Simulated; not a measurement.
# SiO2: what the fields show

```
CELL_PARAMETERS angstrom
5.16317 0.00000 0.00000
-2.58159 4.47144 0.00000
0.00000 0.00000 5.21171
ATOMIC_POSITIONS crystal
Si 0.48258 0.00000 0.33333
Si 0.00000 0.48258 0.66667
Si 0.51742 0.51742 0.00000
O 0.41453 0.25570 0.20539
O 0.74430 0.15883 0.53872
O 0.84117 0.58547 0.87205
O 0.25570 0.41453 0.79461
O 0.15883 0.74430 0.46128
O 0.58547 0.84117 0.12795
```

Space group P3₁21; a point of a scan over the structure, not its minimum; changed on purpose from its base cell (shift of Si1 along [1 0 0], its symmetry partners moved alike: +0.030 A in the relaxed cell; c/a of the conventional cell at fixed volume 1.0094); not relaxed (largest force 2.0 eV/Å); PAW files of the earlier set (soft_1).

Level of theory: DFT PBE, scalar-relativistic, plane waves, PAW.

In a PAW calculation such maps are meaningful between the atoms, not at the nuclei.

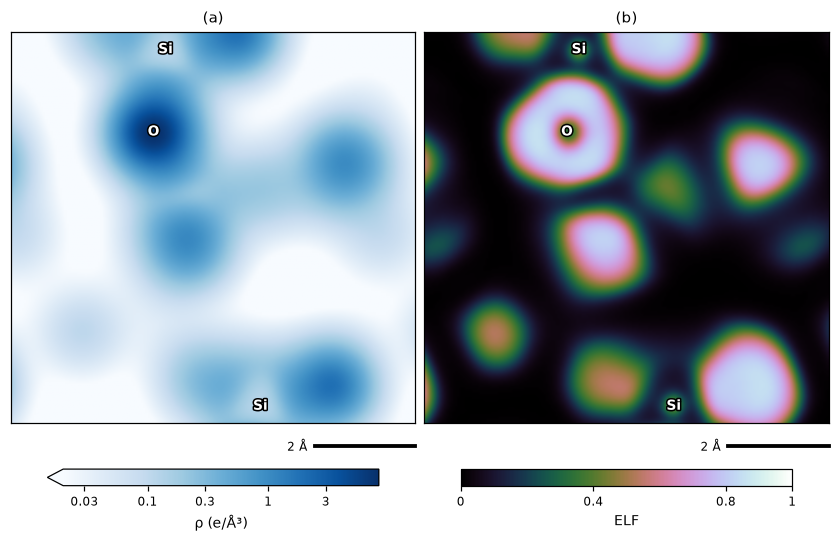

Figure 1. (a) valence electron density; (b) ELF on the (111) plane of the conventional cell.

What do the fields say about this system?

- The section cuts through Si and O sites.
- Atoms just off the plane (Si, 0.5 Å away and O, 0.6 Å away) can leave unmarked features too.
- Si–O (1.67 Å): ρ is about 1.1 e/Å³ halfway; the ELF peaks at about 0.85 between the atoms (a shared but strongly polarised pair).
- Between the atoms the lowest density in this plane is 0.007 e/Å³.
- The ELF also peaks beside O, away from the bonds: lone-pair regions.

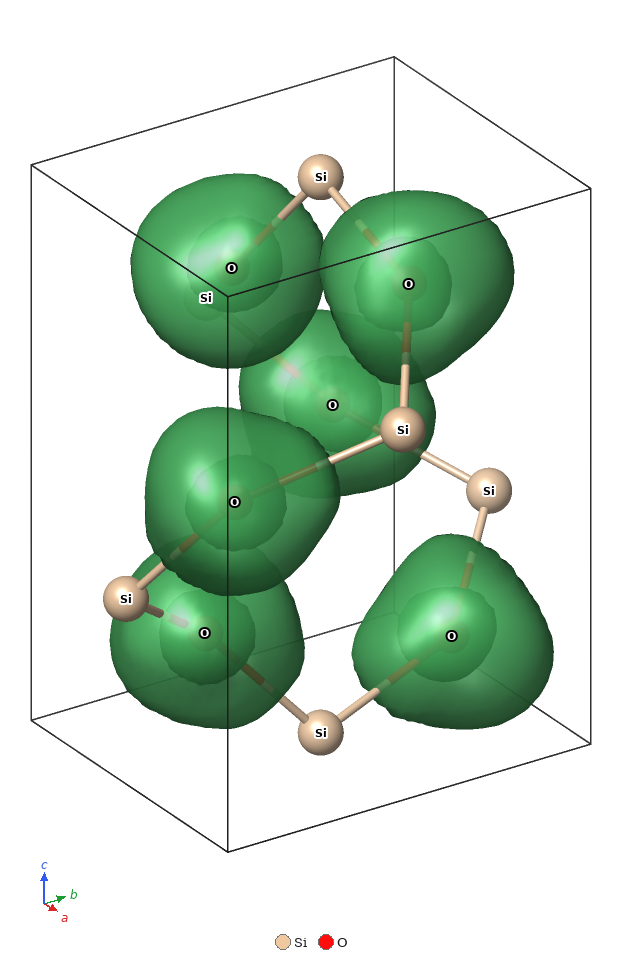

Figure 2. Isosurface of the ELF at 0.75 (green), seen slightly off an axis. Only the valence region is drawn (cores and ρ < 0.01 e/Å³ removed). Sticks mark near contacts.

Describe the localisation domains.

The surface consists of six regions on O in which the atom's valence shell and bonds are merged, counted in one cell of 9 atoms. Any copies at cell faces, edges or corners count once. Along the contacts the grid gives the following. Si–O (1.59 Å): the ELF peaks at about 0.85 between the atoms (a short, strongly polar bond).

Does the calculation make it a metal, or give it a gap?

It is gapped, with a Kohn–Sham gap of 5.6 eV on the k-point mesh (the band edges may lie off the mesh, which would make the gap smaller).

The PBE single point behind this (9 atoms in its input) took 2.5 s on 2 threads of AMD EPYC 9R45 (Zen 5), with a peak memory of 0.45 GiB. Command: `dft run input.yaml --threads 2 --pin off --max-ram 4096MiB --backend cpu --events-out ev --progress --plain --runs-dir out`. The host was shared with other jobs. The program was a development build.
